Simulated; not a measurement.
# Cr₂CdS₄: crystal structure

Cr₂CdS₄ (space group Fd3̄m, No. 227); a = 10.120 Å. Cell and atoms were relaxed with PBEsol with D3(BJ) dispersion.

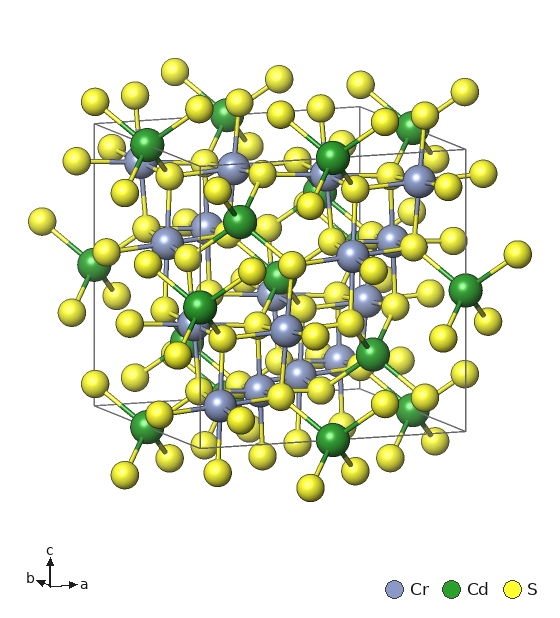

Thin lines mark the conventional cell. Atoms beyond the cell are drawn where they complete the neighbours of those inside.

## Questions

1. How many S atoms surround each Cr, and how are they arranged?
2. How many S atoms surround each Cd, and how are they arranged?
3. And seen from S: to which atoms is it bound?

## Answers

1. Six S, at the corners of a distorted octahedron, 2.39 Å away.
2. Four S, at the corners of a regular tetrahedron, 2.46 Å away.
3. To one Cd and three Cr.

Run time: 71 s on 4 threads of AMD EPYC 9R14 (Zen 4), shared host (cell relaxation, PBEsol-D3(BJ), spin-polarised, Cr2CdS4, 14 atoms, k-mesh 5×5×5, cutoff 420 eV).
